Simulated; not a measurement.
# CCl2FNSn: single points with varied inputs

Aim: run CCl2FNSn under a spread of inputs, and see what each costs and gives.

Computed with an electronic-structure code, Gaussian basis. Level: the settings change from run to run.

## 1. The molecule

An earlier PBE0-D4/def2-TZVP relaxation fixed the geometry. Sn takes a core potential in def2 sets; no spin-orbit term is included.

SMILES `N#[C][Sn]([F])([Cl])[Cl]`, 6 atoms, charge 0, spin multiplicity 1.

Atoms are counted from 1 here; the program's logs count them from 0.

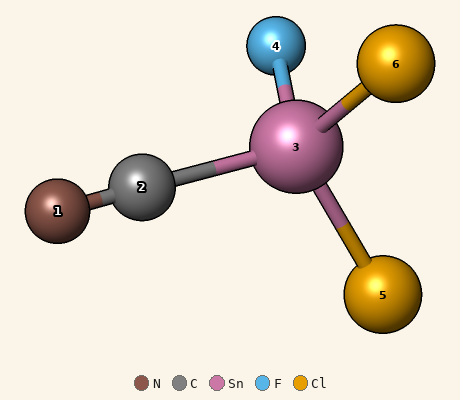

The structure; nitrogen brown, carbon grey, tin pink, fluorine blue, chlorine amber; atoms are numbered from 1 in the order of the file.

Coordinates:

```mol
CCl2FNSn
  3D, bonds by distance, orders not assigned

  6  5  0  0  0  0  0  0  0  0999 V2000
    1.6173   -1.8651    1.1391 N   0  0
    0.9173   -1.0949    0.6473 C   0  0
   -0.3205    0.3274   -0.2362 Sn  0  0
   -1.7840   -0.6127   -0.9747 F   0  0
    0.7470    1.4005   -1.9331 Cl  0  0
   -1.1350    1.7808    1.3113 Cl  0  0
  1  2  8  0
  2  3  8  0
  3  4  8  0
  3  5  8  0
  3  6  8  0
M  END
```

## 2. r2SCAN50/def2-SVP

Set apart from the defaults: D3(BJ) dispersion.

in.yaml

```yaml
crystal:
  periodic: [false, false, false]
  atoms:
    - {symbol: N, position_ang: [1.617275, -1.865101, 1.139146]}
    - {symbol: C, position_ang: [0.917293, -1.094892, 0.647301]}
    - {symbol: Sn, position_ang: [-0.320464, 0.327366, -0.236194]}
    - {symbol: F, position_ang: [-1.783994, -0.612697, -0.974689]}
    - {symbol: Cl, position_ang: [0.746970, 1.400495, -1.933145]}
    - {symbol: Cl, position_ang: [-1.134981, 1.780829, 1.311279]}
basis:
  gaussian: {orbitals: def2-SVP}
hamiltonian: {xc: {name: r2SCAN50}, dispersion: d3bj}
```

Command:

```
dft run in.yaml --threads 4 --pin off --events-out ev --progress --plain --max-ram 10444MiB
```

The program printed:

```text
Warning: the engine holds no damping parameters fitted to this dispersion correction and functional, so the run takes those fitted to r2scan50 beside the three-body term, which d3bj leaves out (hamiltonian.dispersion, under Limitations)
Functional definition: r2SCAN50
  name "r2SCAN50"
  cite "Bursch, Neugebauer, Ehlert & Grimme, J. Chem. Phys. 156, 134105 (2022) doi:10.1063/5.0086040"
  cite "Furness, Kaplan, Ning, Perdew & Sun, J. Phys. Chem. Lett. 11, 8208 (2020) doi:10.1021/acs.jpclett.0c02405"
  cite "Furness, Kaplan, Ning, Perdew & Sun, J. Phys. Chem. Lett. 11, 9248 (2020) doi:10.1021/acs.jpclett.0c03077"
  parent r2scan
  parameter a = 0.5
  parameter k0 = 0.174
  parameter k1 = 0.065
  parameter a1 = 4.9479
  exchange = (1 - a)*r2scan_x(k0 = k0, k1 = k1, a1 = a1) + a*exact_x
  correlation = r2scan_c
1072 factors; integrals over basis functions are off by at most 5.3e-4 eV
mean field evaluation 1: about -36100.2517 eV, gradient 4.6e1 eV
mean field evaluation 2: about -36096.1919 eV, gradient 6.6e1 eV
mean field evaluation 4: about -36104.8563 eV, gradient 3.2e0 eV
mean field evaluation 8: about -36105.2230 eV, gradient 7.4e-1 eV
mean field evaluation 16: about -36105.2244 eV, gradient 5.7e-5 eV
mean field -36105.22438360 eV, -1326.8425230972 hartree, gradient 5.8e-5 eV, S^2 0.000000; 0 other end points of the search recorded, 0 dependent functions left out
reference -36105.22438935 eV, -1326.8425233087 hartree; 39, 39 occupied and 65, 65 virtual orbitals, 1072 factors
Total energy: -36105.30395709 eV, -1326.8454473689 hartree
```

Run time: 2.4 s. Hardware: 4 threads of Arm Neoverse V2, shared host; peak memory 0.26 GiB.

## 3. rPW86-PBE/ANO-RCC-VTZP

Changes to in.yaml since step 2:

```diff
@@ -10,3 +10,3 @@
 basis:
-  gaussian: {orbitals: def2-SVP}
-hamiltonian: {xc: {name: r2SCAN50}, dispersion: d3bj}
+  gaussian: {orbitals: ANO-RCC-VTZP}
+hamiltonian: {xc: {name: rPW86-PBE}}
```

Same command.

The program printed:

```text
Functional definition: rPW86-PBE
  name "rPW86-PBE"
  cite "Murray, Lee & Langreth, J. Chem. Theory Comput. 5, 2754 (2009) doi:10.1021/ct900365q"
  cite "Perdew, Burke & Ernzerhof, Phys. Rev. Lett. 77, 3865 (1996) doi:10.1103/PhysRevLett.77.3865"
  parent pbe
  exchange = rpw86_x
  correlation = pbe_c
1941 factors; their error is unknown
mean field evaluation 1: about -198510.4463 eV, gradient 7.0e1 eV
mean field evaluation 2: about -198405.9078 eV, gradient 2.0e2 eV
mean field evaluation 4: about -198518.5117 eV, gradient 2.7e1 eV
mean field evaluation 8: about -198519.7842 eV, gradient 3.0e-1 eV
mean field evaluation 16: about -198519.7456 eV, gradient 7.6e-4 eV
mean field -198519.74557027 eV, -7295.4660881910 hartree, gradient 6.5e-5 eV, S^2 0.000000; 0 other end points of the search recorded, 0 dependent functions left out
reference -198519.74574533 eV, -7295.4660946243 hartree; 53, 53 occupied and 173, 173 virtual orbitals, 1941 factors
Total energy: -198519.74574533 eV, -7295.4660946243 hartree
Relativity: scalar
```

Run time: 9 s. Hardware: 4 threads of Arm Neoverse V2, shared host; peak memory 0.61 GiB.

## 4. wB97/def2-TZVPP

Set apart from the defaults: charge +1, multiplicity 2, atoms shaken by 0.08 Å, density fitting with def2-universal-jkfit.

in.yaml

```yaml
crystal:
  periodic: [false, false, false]
  atoms:
    - {symbol: N, position_ang: [1.651479, -1.773698, 1.189673]}
    - {symbol: C, position_ang: [0.885324, -1.227692, 0.709024]}
    - {symbol: Sn, position_ang: [-0.341797, 0.253309, -0.137715]}
    - {symbol: F, position_ang: [-1.716875, -0.741265, -1.135303]}
    - {symbol: Cl, position_ang: [0.730968, 1.243308, -1.895330]}
    - {symbol: Cl, position_ang: [-0.979324, 1.742974, 1.246153]}
basis:
  gaussian: {orbitals: def2-TZVPP, fitting: {mean_field: def2-universal-jkfit}}
total_charge: 1
magnetization: {spin_polarized: true, initial_magnetization: 1}
hamiltonian: {xc: {name: wB97}}
output: {forces: true}
```

Same command.

The program printed (excerpt; [...] marks lines left out):

```text
Functional definition: wB97
  name "wB97"
  cite "Chai & Head-Gordon, J. Chem. Phys. 128, 084106 (2008) doi:10.1063/1.2834918"
  cite "Becke, J. Chem. Phys. 107, 8554 (1997) doi:10.1063/1.475007"
[...]
  # The coefficients of nought are those of the uniform gas.
[...]
      + integral(e_c_pw_opposite_spin*poly(b97_u_opposite, 1, cos1, cos2, cos3, cos4))
703 factors; integrals over basis functions are off by at most 1.6e0 eV
703 factors; integrals over basis functions are off by at most 2.2e-5 eV
[...]
mean field -36112.72492017 eV, -1327.1181627320 hartree, gradient 5.1e-8 eV, S^2 0.754561; 4 other end points of the search recorded, 0 dependent functions left out
[...]
reference -36112.72491010 eV, -1327.1181623619 hartree; 39, 38 occupied and 188, 189 virtual orbitals, 703 factors
Total energy: -36112.72491010 eV, -1327.1181623619 hartree
Atom 0 at     1.651479    -1.773698     1.189673 Å, force    11.632797    -8.573476     7.360665 eV/Å
Atom 1 at     0.885324    -1.227692     0.709024 Å, force   -11.909482     9.455677    -7.932609 eV/Å
Atom 2 at    -0.341797     0.253309    -0.137715 Å, force    -1.805947    -5.305477     0.632675 eV/Å
Atom 3 at    -1.716875    -0.741265    -1.135303 Å, force     1.536340     1.377702     0.846001 eV/Å
Atom 4 at     0.730968     1.243308    -1.895330 Å, force     1.218168     1.202972    -2.104200 eV/Å
Atom 5 at    -0.979324     1.742974     1.246153 Å, force    -0.671876     1.842603     1.197467 eV/Å
Dipole moment:     0.349768     1.026641    -0.711572 e Å
```

It took 52 s on 4 threads of Arm Neoverse V2, shared host; peak memory 1 GiB.

Largest force 17.151 eV/Å, ⟨S²⟩ 0.755.

## 5. revPBE/def2-SVPD

Options: charge +1, multiplicity 2, atoms shaken by 0.08 Å, a point charge of 0.50 e beside it, high accuracy.

in.yaml

```yaml
crystal:
  periodic: [false, false, false]
  atoms:
    - {symbol: N, position_ang: [1.564469, -1.854120, 1.069480]}
    - {symbol: C, position_ang: [0.886912, -0.973371, 0.660747]}
    - {symbol: Sn, position_ang: [-0.249438, 0.123977, -0.270673]}
    - {symbol: F, position_ang: [-1.802280, -0.617247, -0.945590]}
    - {symbol: Cl, position_ang: [0.654870, 1.430196, -1.858930]}
    - {symbol: Cl, position_ang: [-0.945889, 1.835051, 1.300650]}
basis:
  gaussian: {orbitals: def2-SVPD, point_charges: [{charge: 0.50, position_ang: [4.114, -0.236, -0.689]}]}
total_charge: 1
magnetization: {spin_polarized: true, initial_magnetization: 1}
hamiltonian: {xc: {name: revPBE}}
accuracy: high
output: {forces: true}
```

Same command.

The program printed (excerpt; [...] marks lines left out):

```text
Functional definition: revPBE
  name "revPBE"
  cite "Zhang & Yang, Phys. Rev. Lett. 80, 890 (1998) doi:10.1103/PhysRevLett.80.890"
  cite "Perdew, Burke & Ernzerhof, Phys. Rev. Lett. 77, 3865 (1996) doi:10.1103/PhysRevLett.77.3865"
[...]
3026 factors; integrals over basis functions are off by at most 3.4e-9 eV
[...]
mean field -36092.44287842 eV, -1326.3728114454 hartree, gradient 9.0e-8 eV, S^2 0.752219; 10 other end points of the search recorded, 0 dependent functions left out
[...]
reference -36092.44288406 eV, -1326.3728116529 hartree; 39, 38 occupied and 110, 111 virtual orbitals, 3026 factors
Total energy: -36092.44288406 eV, -1326.3728116529 hartree
Atom 0 at     1.564469    -1.854120     1.069480 Å, force    -0.367135     0.719349    -0.232011 eV/Å
Atom 1 at     0.886912    -0.973371     0.660747 Å, force     4.794261    -5.077305     3.735944 eV/Å
Atom 2 at    -0.249438     0.123977    -0.270673 Å, force    -3.359952     3.220279    -1.428148 eV/Å
Atom 3 at    -1.802280    -0.617247    -0.945590 Å, force    -1.997879    -0.916869    -0.841789 eV/Å
Atom 4 at     0.654870     1.430196    -1.858930 Å, force     0.827137     1.496324    -1.488909 eV/Å
Atom 5 at    -0.945889     1.835051     1.300650 Å, force    -0.196106     0.625461     0.261445 eV/Å
Dipole moment:    -0.093824     0.577332     0.183706 e Å
```

Wall time 18 s (4 threads of Arm Neoverse V2, shared host); peak memory 0.73 GiB.

Largest force 7.920 eV/Å, ⟨S²⟩ 0.752.

## 6. wB97X-V/STO-3G

Set apart from the defaults: atoms shaken by 0.03 Å, the search for lower states set to full.

in.yaml

```yaml
crystal:
  periodic: [false, false, false]
  atoms:
    - {symbol: N, position_ang: [1.618675, -1.837640, 1.102327]}
    - {symbol: C, position_ang: [0.880169, -1.056433, 0.648528]}
    - {symbol: Sn, position_ang: [-0.318615, 0.325223, -0.216818]}
    - {symbol: F, position_ang: [-1.755319, -0.631718, -1.024123]}
    - {symbol: Cl, position_ang: [0.746990, 1.337199, -1.966987]}
    - {symbol: Cl, position_ang: [-1.158032, 1.783429, 1.362813]}
basis:
  gaussian: {orbitals: STO-3G}
hamiltonian: {xc: {name: wB97X-V}}
scf: {lower_state_search: full}
output: {forces: true}
```

Same command.

The program printed (excerpt; [...] marks lines left out):

```text
Functional definition: wB97X-V
  name "wB97X-V"
  cite "Mardirossian & Head-Gordon, Phys. Chem. Chem. Phys. 16, 9904 (2014) doi:10.1039/C3CP54374A"
  cite "Becke, J. Chem. Phys. 107, 8554 (1997) doi:10.1063/1.475007"
  cite "Vydrov & Van Voorhis, J. Chem. Phys. 133, 244103 (2010) doi:10.1063/1.3521275"
[...]
      + integral(e_c_pw_opposite_spin*poly(b97_u_opposite, cos0, cos1)) + vv10(b, c)
766 factors; integrals over basis functions are off by at most 3.2e-5 eV
173 factors; integrals over basis functions are off by at most 4.4e-7 eV
[...]
mean field -192261.80501457 eV, -7065.4910145535 hartree, gradient 4.3e-5 eV, S^2 0.000000; 0 other end points of the search recorded, 0 dependent functions left out
[...]
reference -192261.80501372 eV, -7065.4910145220 hartree; 53, 53 occupied and 7, 7 virtual orbitals, 766 factors
Total energy: -192261.80501372 eV, -7065.4910145220 hartree
Atom 0 at     1.618675    -1.837640     1.102327 Å, force     1.975002    -2.234204     1.297313 eV/Å
Atom 1 at     0.880169    -1.056433     0.648528 Å, force    -1.979033     2.625231    -1.365731 eV/Å
Atom 2 at    -0.318615     0.325223    -0.216818 Å, force    -0.650397    -1.004471     0.006342 eV/Å
Atom 3 at    -1.755319    -0.631718    -1.024123 Å, force     0.326329     0.410349     0.304580 eV/Å
Atom 4 at     0.746990     1.337199    -1.966987 Å, force     0.168192     0.259866    -0.028595 eV/Å
Atom 5 at    -1.158032     1.783429     1.362813 Å, force     0.159908    -0.056772    -0.213910 eV/Å
Dipole moment:    -0.283402    -0.081002    -0.111868 e Å
```

Wall time 3.1 s (4 threads of Arm Neoverse V2, shared host).

Largest force 3.560 eV/Å, dipole 1.51 D.

## 7. CAM-B3LYP/def2-TZVP

This run has unrestricted orbitals, coordinates scaled by 1.25, finite nuclei, a point charge of -1.00 e beside it, D3(BJ) dispersion, high accuracy.

in.yaml

```yaml
crystal:
  periodic: [false, false, false]
  atoms:
    - {symbol: N, position_ang: [2.021593, -2.331377, 1.423933]}
    - {symbol: C, position_ang: [1.146616, -1.368615, 0.809126]}
    - {symbol: Sn, position_ang: [-0.400581, 0.409208, -0.295242]}
    - {symbol: F, position_ang: [-2.229992, -0.765871, -1.218361]}
    - {symbol: Cl, position_ang: [0.933712, 1.750619, -2.416432]}
    - {symbol: Cl, position_ang: [-1.418726, 2.226036, 1.639099]}
basis:
  gaussian: {orbitals: def2-TZVP, nuclear_model: gaussian, point_charges: [{charge: -1.00, position_ang: [4.788, 0.618, -0.018]}]}
magnetization: {spin_polarized: true, initial_magnetization: 0}
hamiltonian: {xc: {name: CAM-B3LYP}, dispersion: d3bj}
accuracy: high
```

Same command.

The program printed (excerpt; [...] marks lines left out):

```text
Functional definition: CAM-B3LYP
  name "CAM-B3LYP"
  cite "Yanai, Tew & Handy, Chem. Phys. Lett. 393, 51 (2004) doi:10.1016/j.cplett.2004.06.011"
  cite "Iikura, Tsuneda, Yanai & Hirao, J. Chem. Phys. 115, 3540 (2001) doi:10.1063/1.1383587"
  cite "Becke, Phys. Rev. A 38, 3098 (1988) doi:10.1103/PhysRevA.38.3098"
  cite "Lee, Yang & Parr, Phys. Rev. B 37, 785 (1988) doi:10.1103/PhysRevB.37.785"
  cite "Vosko, Wilk & Nusair, Can. J. Phys. 58, 1200 (1980) doi:10.1139/p80-159"
[...]
  # Exact exchange under (alpha + beta erf(omega r))/r, Becke's under what is left of 1/r.
[...]
3495 factors; integrals over basis functions are off by at most 6.7e-8 eV
648 factors; integrals over basis functions are off by at most 1.5e-9 eV
[...]
mean field -36116.66993178 eV, -1327.2631392347 hartree, gradient 3.2e-8 eV, S^2 0.660300; 10 other end points of the search recorded, 0 dependent functions left out
reference -36116.66995507 eV, -1327.2631400908 hartree; 39, 39 occupied and 178, 178 virtual orbitals, 3495 factors
Total energy: -36116.83158292 eV, -1327.2690798045 hartree
```

Run time: 92 s. Hardware: 4 threads of Arm Neoverse V2, shared host; peak memory 2 GiB.

⟨S²⟩ 0.660. The spin excess of 0.66 shows a contaminated determinant.

## 8. revPBE0/def2-TZVP

Options: multiplicity 3, restricted open-shell orbitals.

in.yaml

```yaml
crystal:
  periodic: [false, false, false]
  atoms:
    - {symbol: N, position_ang: [1.617275, -1.865101, 1.139146]}
    - {symbol: C, position_ang: [0.917293, -1.094892, 0.647301]}
    - {symbol: Sn, position_ang: [-0.320464, 0.327366, -0.236194]}
    - {symbol: F, position_ang: [-1.783994, -0.612697, -0.974689]}
    - {symbol: Cl, position_ang: [0.746970, 1.400495, -1.933145]}
    - {symbol: Cl, position_ang: [-1.134981, 1.780829, 1.311279]}
basis:
  gaussian: {orbitals: def2-TZVP}
magnetization: {spin_polarized: false, initial_magnetization: 2}
hamiltonian: {xc: {name: revPBE0}}
output: {forces: true}
```

Launched as before.

The program printed (excerpt; [...] marks lines left out):

```text
Functional definition: revPBE0
  name "revPBE0"
  cite "Zhang & Yang, Phys. Rev. Lett. 80, 890 (1998) doi:10.1103/PhysRevLett.80.890"
  cite "Adamo & Barone, J. Chem. Phys. 110, 6158 (1999) doi:10.1063/1.478522"
  cite "Perdew, Burke & Ernzerhof, Phys. Rev. Lett. 77, 3865 (1996) doi:10.1103/PhysRevLett.77.3865"
[...]
1488 factors; their error is unknown
[...]
mean field -36114.90640592 eV, -1327.1983308546 hartree, gradient 2.3e-6 eV, S^2 2.000000; 11 other end points of the search recorded, 0 dependent functions left out
[...]
reference -36114.90644877 eV, -1327.1983324294 hartree; 40, 38 occupied and 177, 179 virtual orbitals, 1488 factors
Total energy: -36114.90644877 eV, -1327.1983324294 hartree
Atom 0 at     1.617275    -1.865101     1.139146 Å, force     0.499452    -0.333045     0.325947 eV/Å
Atom 1 at     0.917293    -1.094892     0.647301 Å, force     0.363507    -1.089154     0.341411 eV/Å
Atom 2 at    -0.320464     0.327366    -0.236194 Å, force    -0.383006    -2.428475     0.067177 eV/Å
Atom 3 at    -1.783994    -0.612697    -0.974689 Å, force    -1.028183    -0.974902    -0.481509 eV/Å
Atom 4 at     0.746970     1.400495    -1.933145 Å, force     2.183067     2.028874    -3.417742 eV/Å
Atom 5 at    -1.134981     1.780829     1.311279 Å, force    -1.634837     2.796701     3.164717 eV/Å
Dipole moment:    -0.070402     0.797040    -0.133395 e Å
```

Run time: 60 s. Hardware: 4 threads of Arm Neoverse V2, shared host; peak memory 1.3 GiB.

Largest force 4.535 eV/Å, dipole 3.90 D.

## 9. SVWN5/def2-TZVPD

This run has unrestricted orbitals, a point charge of -1.00 e beside it, high accuracy.

Changes to in.yaml since step 8:

```diff
@@ -10,5 +10,6 @@
 basis:
-  gaussian: {orbitals: def2-TZVP}
-magnetization: {spin_polarized: false, initial_magnetization: 2}
-hamiltonian: {xc: {name: revPBE0}}
+  gaussian: {orbitals: def2-TZVPD, point_charges: [{charge: -1.00, position_ang: [4.194, -0.250, -0.847]}]}
+magnetization: {spin_polarized: true, initial_magnetization: 0}
+hamiltonian: {xc: {name: SVWN5}}
+accuracy: high
 output: {forces: true}
```

The command is unchanged.

The program printed (excerpt; [...] marks lines left out):

```text
Functional definition: SVWN5
  name "SVWN5"
  cite "Dirac, Proc. Camb. Phil. Soc. 26, 376 (1930) doi:10.1017/S0305004100016108"
  cite "Slater, Phys. Rev. 81, 385 (1951) doi:10.1103/PhysRev.81.385"
  cite "Vosko, Wilk & Nusair, Can. J. Phys. 58, 1200 (1980) doi:10.1139/p80-159"
[...]
4151 factors; integrals over basis functions are off by at most 2.6e-8 eV
[...]
mean field -35998.52674402 eV, -1322.9214571649 hartree, gradient 5.2e-8 eV, S^2 0.000000; 0 other end points of the search recorded, 0 dependent functions left out
[...]
reference -35998.52674983 eV, -1322.9214573785 hartree; 39, 39 occupied and 223, 223 virtual orbitals, 4151 factors
Total energy: -35998.52674983 eV, -1322.9214573785 hartree
Atom 0 at     1.617275    -1.865101     1.139146 Å, force     0.294998    -0.555254     0.398539 eV/Å
Atom 1 at     0.917293    -1.094892     0.647301 Å, force    -0.626753     0.715038    -0.431221 eV/Å
Atom 2 at    -0.320464     0.327366    -0.236194 Å, force     1.324446    -0.199273    -0.167180 eV/Å
Atom 3 at    -1.783994    -0.612697    -0.974689 Å, force    -0.347679    -0.105868    -0.070145 eV/Å
Atom 4 at     0.746970     1.400495    -1.933145 Å, force    -0.228921    -0.053245     0.159734 eV/Å
Atom 5 at    -1.134981     1.780829     1.311279 Å, force    -0.169348     0.109151     0.117029 eV/Å
Dipole moment:     0.392477     0.310711    -0.177982 e Å
```

Run time: 16 s. Hardware: 4 threads of Arm Neoverse V2, shared host; peak memory 1.8 GiB.

Largest force 1.350 eV/Å, dipole 2.55 D, ⟨S²⟩ 0.000.

## 10. The runs in one table

```
                 level  charge  multiplicity               geometry  functions  energy (eV)   time
     r2SCAN50/def2-SVP       0             1                relaxed        104   -36105.304  2.4 s
rPW86-PBE/ANO-RCC-VTZP       0             1                relaxed        226  -198519.746    9 s
       wB97/def2-TZVPP       1             2                 shaken        227   -36112.725   52 s
      revPBE/def2-SVPD       1             2   shaken, point charge        149   -36092.443   18 s
        wB97X-V/STO-3G       0             1                 shaken         60  -192261.805  3.1 s
   CAM-B3LYP/def2-TZVP       0             1   scaled, point charge        217   -36116.832   92 s
     revPBE0/def2-TZVP       0             3                relaxed        217   -36114.906   60 s
      SVWN5/def2-TZVPD       0             1  relaxed, point charge        262   -35998.527   16 s
```

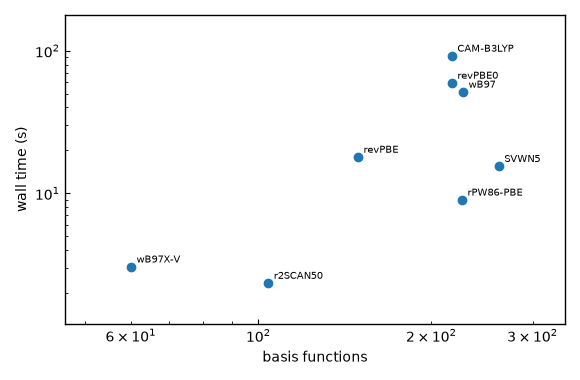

Wall time against the number of basis functions (shared host).

## 11. Results

| quantity | value |
| --- | --- |
| runs | 8 |
| quickest | r2SCAN50/def2-SVP, 2.4 s |
| slowest | CAM-B3LYP/def2-TZVP, 92 s |
| spread of total energies, same state and geometry | 162414.4 eV |

In words: Run time spans a factor of 39, from r2SCAN50/def2-SVP to CAM-B3LYP/def2-TZVP. Total energies of the same state differ by 162414 eV between levels (basis, cores and relativity included), so only differences within one level mean anything.
